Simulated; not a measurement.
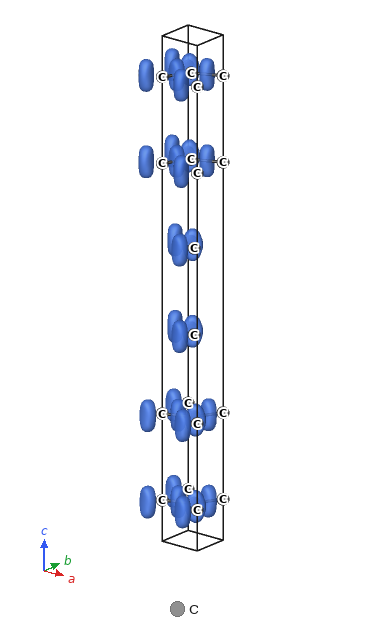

Figure 1: C. Isosurface of the ELF at 0.8 (blue), seen slightly off an axis. Core shells and regions of very low density are left out. Sticks mark near contacts.

Space group R-3m; PAW files of the earlier set (soft_1).

Method: DFT PBE+D3(BJ), scalar-relativistic, plane waves, PAW.

Core electrons are frozen (PAW), and the valence fields are smoothed inside the atomic spheres.

Where are the electrons localised?

At this value the surface marks out 18 regions between bonded C–C atoms (shared pairs), counted in one cell of 12 atoms. Regions shared between cells count once. Profiles from the grid: C–C (1.42 Å): the ELF peaks at about 0.95 between the atoms; a covalent bond.
